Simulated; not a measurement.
Single-point calculation, with input and output: WSi$_{2}$ (part 1 of 2)

System: WSi$_{2}$ (slab, 18 atoms in the cell).
Method: DFT, r2SCAN, plane waves, PAW, Ueff = 4 eV on W d, no spin polarisation.

The structure derives from an entry of the Crystallography Open Database. Figures and captions count atoms from 1; the log counts them from 0 in places.

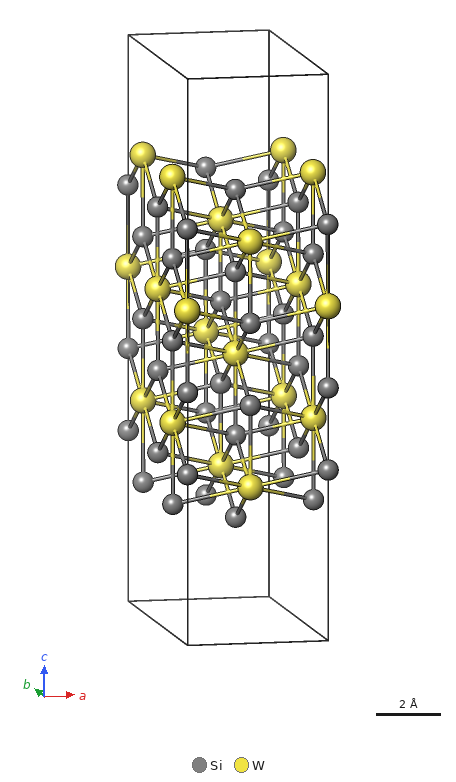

Fig. 1: The input geometry (ball-and-stick view of the 1 × 2 repeat of the cell, with the vacuum cut short, seen slightly off an axis). An atom can appear more than once, as a periodic image.

Input file:
```yaml
crystal:
  lattice:
    - [4.5414542563, 0.0, 0.0]
    - [0.0, 4.5148876182, 0.0]
    - [0.0, 0.0, 26.1274536266]
  atoms:
    - { symbol: Si, position: [0.5, 0.7532121305, 0.2870543799] }
    - { symbol: Si, position: [0.0, 0.4997386406, 0.3125417953] }
    - { symbol: W, position: [0.5, 0.2529507711, 0.3373569542] }
    - { symbol: Si, position: [0.0, 0.0061629017, 0.3621721131] }
    - { symbol: Si, position: [0.5, 0.7526894117, 0.3876595285] }
    - { symbol: W, position: [0.0, 0.5059015423, 0.4124746874] }
    - { symbol: Si, position: [0.5, 0.2591136728, 0.4372898463] }
    - { symbol: Si, position: [0.0, 0.0056401829, 0.4627772616] }
    - { symbol: W, position: [0.5, 0.7588523134, 0.4875924205] }
    - { symbol: Si, position: [0.0, 0.512064444, 0.5124075795] }
    - { symbol: Si, position: [0.5, 0.258590954, 0.5378949948] }
    - { symbol: W, position: [0.0, 0.0118030846, 0.5627101537] }
    - { symbol: Si, position: [0.5, 0.7650152151, 0.5875253126] }
    - { symbol: Si, position: [0.0, 0.5115417252, 0.613012728] }
    - { symbol: W, position: [0.5, 0.2647538557, 0.6378278869] }
    - { symbol: Si, position: [0.0, 0.0179659862, 0.6626430458] }
    - { symbol: Si, position: [0.5, 0.7644924963, 0.6881304612] }
    - { symbol: W, position: [0.0, 0.5177046268, 0.7129456201] }
basis:
  ecutwfc: 500
kpoints:
  mp_grid: { grid: [8, 8, 1] }
hamiltonian:
  xc: r2scan
  hubbard: { sites: [{ species: W, l: d, u_eff: 4.0 }], double_counting: fll }
scf:
  occupations: { method: gaussian, width: 0.1 }
output:
  forces: true
  eigenvalues: true
  stress: true
efield:
  axis: 3
  dipole_correction: true
  ramp_width: 0.04
```

Machine: 4 threads of Intel Xeon @ 2.50GHz (Skylake/Cascade Lake), 32 GiB of memory available, shared host.

Launched with:
```bash
dft run input.yaml --threads 4 --pin off --max-ram 10240MiB --backend cpu --events-out ev --progress --plain --runs-dir out
```

The program's output:
```
Si: projections on atomic orbitals take those of the free atom [Ne] 3s2 3p2, of charge +0.00 (hamiltonian.pseudopotentials.projection_atoms); the dataset's partial waves leave at most 6.1e-8 of an orbital's norm unspanned inside its sphere
W: projections on atomic orbitals take those of the free atom [Kr 4d10 4f14] 5s2 5p6 5d4 6s2, of charge +0.00 (hamiltonian.pseudopotentials.projection_atoms); the dataset's partial waves leave at most 6.5e-5 of an orbital's norm unspanned inside its sphere
Engine: dft, x86_64-unknown-linux-gnu
Pseudopotentials: kind: paw
Pseudopotential: Si, paw, valence charge 4, recommended cutoff 500 eV (meta_gga), Si.paw
Pseudopotential: W, paw, valence charge 14, recommended cutoff 500 eV (meta_gga), W.paw
Functional definition: r2SCAN
  parameter k0 = 0.174
  parameter k1 = 0.065
  parameter a1 = 4.9479
  exchange = r2scan_x(k0 = k0, k1 = k1, a1 = a1)
  correlation = r2scan_c
Crystal: 18 atoms, lattice volume = 535.721 Å³
Basis set: ecut = 500 eV, 13627 PW (Γ), exchange–correlation on 144×144×768 points (64 copies of the dense FFT grid, shifted against one another)
Bands: 84, of which v1, the nominal top of the filled ones, is band 66 counted from 1 (65 counted from 0)
Symmetry: 2 space group operations
Space group: Pm (ITA 6), of the structure as read, at distance tolerance 8.1e-5 Å
k-points: 25 of 64 (time reversal used)
Non-local potential: Si, projectors of the file, l = 0: 2, l = 1: 2, l = 2: 2
Non-local potential: W, projectors of the file, l = 0: 3, l = 1: 2, l = 2: 2, l = 3: 1
PAW form: soft (Blöchl's): semilocal exchange-correlation on the pseudo side does not see the compensation charge
PAW frozen core: Si, regenerated for the run's functional (the file was generated under x = pbe(κ = 0.804, μ = 0.2195149727645171), c = pbe(β = 0.06672455060314922))
PAW frozen core: W, regenerated for the run's functional (the file was generated under x = pbe(κ = 0.804, μ = 0.2195149727645171), c = pbe(β = 0.06672455060314922))
PAW one-centre angular grid: Si, 302 points (default); XC on 160 Gauss nodes
PAW one-centre angular grid: W, 590 points (default); XC on 160 Gauss nodes
Initial density: superposition of atomic densities (neutral atoms: chi_scale 0, normalization atom)
Initial wavefunctions: pseudopotential atomic-orbital guess
Functional: x = r2scan, c = r2scan; τ floored in thin density (d = 2e-4 eV/Å³)
SCF iter   1: F=—  HF=-70021.238073 eV  |F-HF|=—  |Δ(HF+E_count)|=         —  Δρ=3.65e-2  dr2=4.34e1  dr2_τ=5.07e-1  ethr=3.10e-3  p=0.000 e·Å  D=3.14e-8 V/Å  ΔV_dip=-0.00 eV  dr2_dipole=1.49e0  V_vac-E_F(+/−)=6.92/6.92 eV  ⟨swp⟩=12.0  Hψ=12959  notcnv=0
efield: sawtooth ramp at fractional position 0.9800 (placed from the atoms, in the widest stretch of the axis that holds none; the zero of the levels goes with the place), width 0.0400; the density the first Hamiltonian is built on has a dipole p = 0.000 e·Å; the dipole correction subtracts the counter field D = 3.14e-8 V/Å, which shifts the + side's vacuum level by -0.00 eV against the − side's; the planar-averaged density in the ramp window peaks in size at 1.6e-7 e/Å³
preconditioner: auto → LDOS  [metal: Δε(μ)=0.014 eV  Ē_g=7.610 eV  σ=0.100 eV  W_gap=0.08  n_scr=96 (ndim 8)  ℏωp=14.7 eV  f_vac=0.449  D(μ)=3.78/eV (n_scr^D=8)  β→1.0]
SCF iter   2: F=—  HF=-70023.844591 eV  |F-HF|=—  |Δ(HF+E_count)|=    2.61e0  Δρ=3.41e-2  dr2=9.92e1  dr2_τ=1.54e0  ethr=3.10e-3  p=0.592 e·Å  D=2.00e-1 V/Å  ΔV_dip=-5.23 eV  dr2_dipole=7.16e1  V_vac-E_F(+/−)=0.57/5.79 eV  ⟨swp⟩=7.2  Hψ=5795  notcnv=0  defer=320  recentre
SCF iter   3: F=—  HF=-70021.325384 eV  |F-HF|=—  |Δ(HF+E_count)|=    2.52e0  Δρ=1.72e-2  dr2=9.17e0  dr2_τ=3.44e-2  ethr=3.10e-3  p=-0.043 e·Å  D=-1.46e-2 V/Å  ΔV_dip=0.38 eV  dr2_dipole=3.45e0  V_vac-E_F(+/−)=5.31/4.93 eV  ⟨swp⟩=5.9  Hψ=5402  notcnv=0  defer=251
SCF iter   4: F=—  HF=-70021.484134 eV  |F-HF|=—  |Δ(HF+E_count)|=   1.59e-1  Δρ=8.36e-3  dr2=2.44e0  dr2_τ=9.13e-2  ethr=3.10e-3  p=0.089 e·Å  D=3.02e-2 V/Å  ΔV_dip=-0.79 eV  dr2_dipole=1.31e0  V_vac-E_F(+/−)=3.63/4.42 eV  ⟨swp⟩=5.0  Hψ=3879  notcnv=0  defer=288
SCF iter   5: F=—  HF=-70021.390652 eV  |F-HF|=—  |Δ(HF+E_count)|=   9.35e-2  Δρ=4.27e-3  dr2=1.27e-1  dr2_τ=5.38e-3  ethr=1.85e-3  p=0.144 e·Å  D=4.86e-2 V/Å  ΔV_dip=-1.27 eV  dr2_dipole=2.19e-2  V_vac-E_F(+/−)=3.35/4.62 eV  ⟨swp⟩=2.7  Hψ=2545  notcnv=0  defer=289
SCF iter   6: F=—  HF=-70021.502400 eV  |F-HF|=—  |Δ(HF+E_count)|=   1.12e-1  Δρ=3.11e-3  dr2=3.25e-1  dr2_τ=4.66e-3  ethr=9.62e-5  p=0.161 e·Å  D=5.44e-2 V/Å  ΔV_dip=-1.42 eV  dr2_dipole=2.19e-1  V_vac-E_F(+/−)=3.32/4.74 eV  ⟨swp⟩=3.2  Hψ=3823  notcnv=0  defer=283
SCF iter   7: F=—  HF=-70021.510145 eV  |F-HF|=—  |Δ(HF+E_count)|=   7.74e-3  Δρ=1.79e-3  dr2=4.33e-2  dr2_τ=2.64e-3  ethr=9.62e-5  p=0.109 e·Å  D=3.68e-2 V/Å  ΔV_dip=-0.96 eV  dr2_dipole=1.20e-2  V_vac-E_F(+/−)=3.73/4.70 eV  ⟨swp⟩=3.7  Hψ=3831  notcnv=0  defer=278
SCF iter   8: F=—  HF=-70021.522063 eV  |F-HF|=—  |Δ(HF+E_count)|=   1.19e-2  Δρ=9.27e-4  dr2=1.02e-2  dr2_τ=8.45e-4  ethr=3.28e-5  p=0.114 e·Å  D=3.84e-2 V/Å  ΔV_dip=-1.00 eV  dr2_dipole=1.66e-3  V_vac-E_F(+/−)=3.67/4.68 eV  ⟨swp⟩=3.0  Hψ=3437  notcnv=0  defer=277
SCF iter   9: F=—  HF=-70021.523472 eV  |F-HF|=—  |Δ(HF+E_count)|=   1.41e-3  Δρ=5.79e-4  dr2=3.97e-3  dr2_τ=1.98e-4  ethr=7.73e-6  p=0.115 e·Å  D=3.88e-2 V/Å  ΔV_dip=-1.01 eV  dr2_dipole=1.38e-3  V_vac-E_F(+/−)=3.66/4.68 eV  ⟨swp⟩=2.6  Hψ=3102  notcnv=0  defer=277
SCF iter  10: F=—  HF=-70021.526645 eV  |F-HF|=—  |Δ(HF+E_count)|=   3.17e-3  Δρ=3.76e-4  dr2=1.52e-3  dr2_τ=7.71e-5  ethr=3.01e-6  p=0.110 e·Å  D=3.73e-2 V/Å  ΔV_dip=-0.97 eV  dr2_dipole=5.22e-4  V_vac-E_F(+/−)=3.70/4.68 eV  ⟨swp⟩=3.0  Hψ=3664  notcnv=0  defer=273
SCF iter  11: F=—  HF=-70021.527437 eV  |F-HF|=—  |Δ(HF+E_count)|=   7.93e-4  Δρ=2.45e-4  dr2=6.03e-4  dr2_τ=2.70e-5  ethr=1.15e-6  p=0.113 e·Å  D=3.82e-2 V/Å  ΔV_dip=-1.00 eV  dr2_dipole=4.23e-5  V_vac-E_F(+/−)=3.68/4.68 eV  ⟨swp⟩=3.2  Hψ=3536  notcnv=0  defer=273
SCF iter  12: F=—  HF=-70021.527795 eV  |F-HF|=—  |Δ(HF+E_count)|=   3.58e-4  Δρ=1.61e-4  dr2=2.05e-4  dr2_τ=9.01e-6  ethr=4.57e-7  p=0.114 e·Å  D=3.85e-2 V/Å  ΔV_dip=-1.01 eV  dr2_dipole=4.59e-5  V_vac-E_F(+/−)=3.67/4.68 eV  ⟨swp⟩=2.9  Hψ=3686  notcnv=0  defer=273
SCF iter  13: F=—  HF=-70021.528168 eV  |F-HF|=—  |Δ(HF+E_count)|=   3.72e-4  Δρ=1.17e-4  dr2=1.42e-4  dr2_τ=1.24e-5  ethr=1.55e-7  p=0.114 e·Å  D=3.84e-2 V/Å  ΔV_dip=-1.00 eV  dr2_dipole=7.44e-6  V_vac-E_F(+/−)=3.67/4.67 eV  ⟨swp⟩=3.2  Hψ=4323  notcnv=0  defer=273
SCF iter  14: F=—  HF=-70021.528222 eV  |F-HF|=—  |Δ(HF+E_count)|=   5.46e-5  Δρ=5.87e-5  dr2=3.02e-5  dr2_τ=1.59e-6  ethr=1.08e-7  p=0.114 e·Å  D=3.86e-2 V/Å  ΔV_dip=-1.01 eV  dr2_dipole=1.59e-5  V_vac-E_F(+/−)=3.67/4.67 eV  ⟨swp⟩=3.0  Hψ=3505  notcnv=0  defer=273
SCF iter  15: F=—  HF=-70021.528610 eV  |F-HF|=—  |Δ(HF+E_count)|=   3.88e-4  Δρ=4.08e-5  dr2=1.28e-5  dr2_τ=5.88e-7  ethr=2.29e-8  p=0.114 e·Å  D=3.86e-2 V/Å  ΔV_dip=-1.01 eV  dr2_dipole=4.52e-6  V_vac-E_F(+/−)=3.67/4.67 eV  ⟨swp⟩=3.0  Hψ=3926  notcnv=0  defer=273
SCF iter  16: F=—  HF=-70021.528631 eV  |F-HF|=—  |Δ(HF+E_count)|=   2.10e-5  Δρ=2.57e-5  dr2=6.54e-6  dr2_τ=2.73e-7  ethr=9.67e-9  p=0.114 e·Å  D=3.87e-2 V/Å  ΔV_dip=-1.01 eV  dr2_dipole=1.81e-7  V_vac-E_F(+/−)=3.67/4.68 eV  ⟨swp⟩=3.2  Hψ=4086  notcnv=0  defer=273
SCF iter  17: F=—  HF=-70021.528636 eV  |F-HF|=—  |Δ(HF+E_count)|=   5.00e-6  Δρ=1.85e-5  dr2=2.42e-6  dr2_τ=9.36e-8  ethr=4.95e-9  p=0.114 e·Å  D=3.86e-2 V/Å  ΔV_dip=-1.01 eV  dr2_dipole=9.89e-8  V_vac-E_F(+/−)=3.67/4.68 eV  ⟨swp⟩=2.9  Hψ=3668  notcnv=0  defer=273
SCF iter  18: F=—  HF=-70021.528640 eV  |F-HF|=—  |Δ(HF+E_count)|=   3.70e-6  Δρ=1.44e-5  dr2=2.54e-6  dr2_τ=1.65e-7  ethr=1.83e-9  p=0.114 e·Å  D=3.86e-2 V/Å  ΔV_dip=-1.01 eV  dr2_dipole=1.12e-8  V_vac-E_F(+/−)=3.67/4.68 eV  ⟨swp⟩=3.2  Hψ=4159  notcnv=0  defer=273
SCF iter  19: F=—  HF=-70021.528641 eV  |F-HF|=—  |Δ(HF+E_count)|=   1.18e-6  Δρ=5.53e-6  dr2=2.35e-7  dr2_τ=1.29e-8  ethr=1.83e-9  p=0.114 e·Å  D=3.86e-2 V/Å  ΔV_dip=-1.01 eV  dr2_dipole=2.08e-8  V_vac-E_F(+/−)=3.67/4.68 eV  ⟨swp⟩=3.1  Hψ=3666  notcnv=0  defer=273
SCF iter  20: F=—  HF=-70021.528641 eV  |F-HF|=—  |Δ(HF+E_count)|=   2.05e-7  Δρ=3.29e-6  dr2=1.81e-7  dr2_τ=1.03e-8  ethr=7.58e-11  p=0.114 e·Å  D=3.85e-2 V/Å  ΔV_dip=-1.01 eV  dr2_dipole=5.56e-8  V_vac-E_F(+/−)=3.67/4.68 eV  ⟨swp⟩=29.0  Hψ=16457  notcnv=0
SCF iter  21: F=-70021.528641 eV  HF=-70021.528641 eV  |F-HF|=8.28e-9  |Δ(HF+E_count)|=   3.48e-8  Δρ=1.61e-6  dr2=3.36e-8  dr2_τ=1.58e-9  ethr=7.58e-11  p=0.114 e·Å  D=3.85e-2 V/Å  ΔV_dip=-1.01 eV  dr2_dipole=9.35e-9  V_vac-E_F(+/−)=3.67/4.68 eV  ⟨swp⟩=5.7  Hψ=9278  notcnv=0
SCF 1 converged in 21 iterations: F = -70021.528641 eV  dr2 = 3.36e-8
  greatest PAW one-centre occupation: 0.999 electrons in one spin orbital (limit 2), on the W atom at site 17 (counted from 0), in its partial waves of l = 0
```

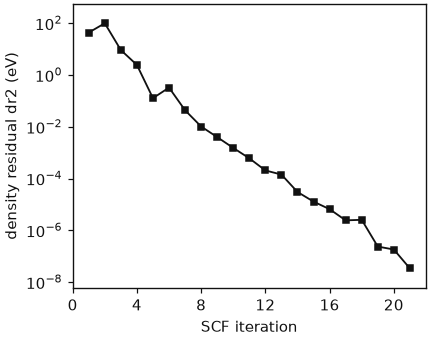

Fig. 2: Convergence of the self-consistent field: density residual dr2 against the SCF iteration. The residual falls unevenly and jumps up by a factor of two or more 2 times on the way down.

Cost: the run behind this (18 atoms in its input) took 2.1 min on 4 threads of Intel Xeon Platinum 8259CL (Skylake/Cascade Lake). The machine was shared with other jobs. The program was a development build.
